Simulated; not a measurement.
# How phonons limit the conductivity of BaRh₂As₂

BaRh₂As₂ in the tetragonal space group I4/mmm; a = 4.015 Å and c = 12.801 Å. Computed with PBEsol: phonons by linear response on 4 × 4 × 4 wavevectors and couplings interpolated to a 20 × 20 × 20 mesh, at the computed lattice constants.

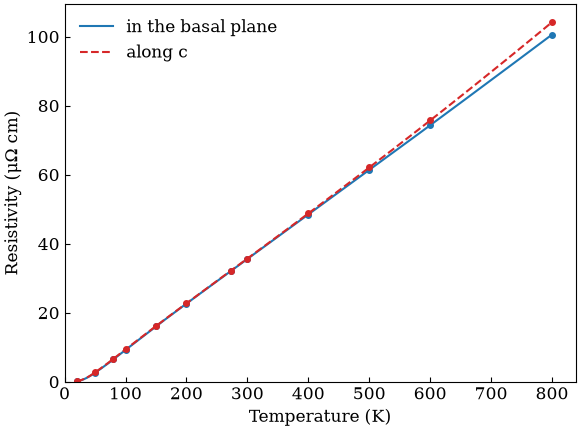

At 300 K scattering by phonons gives 35.6 μΩ cm in the basal plane and 35.7 μΩ cm along c. Above room temperature the resistivity in the basal plane rises as T to the power 1.06, almost in proportion to T. Between 20 and 50 K the resistivity rises as T to the power 3.2: fewer phonons are excited, and those that are scatter electrons through small angles. Impurities, defects and surfaces, which add to the resistivity of a real sample, are left out.

The run (DFPT phonons and electron-phonon coupling, PBEsol, BaAs2Rh2, 5 atoms, k-mesh 12×12×12, cutoff 420 eV, q-mesh 4×4×4, dense mesh 20×20×20) took 5.4 min on 1 × NVIDIA GB200 with 16 threads of Arm Neoverse V2, shared host.
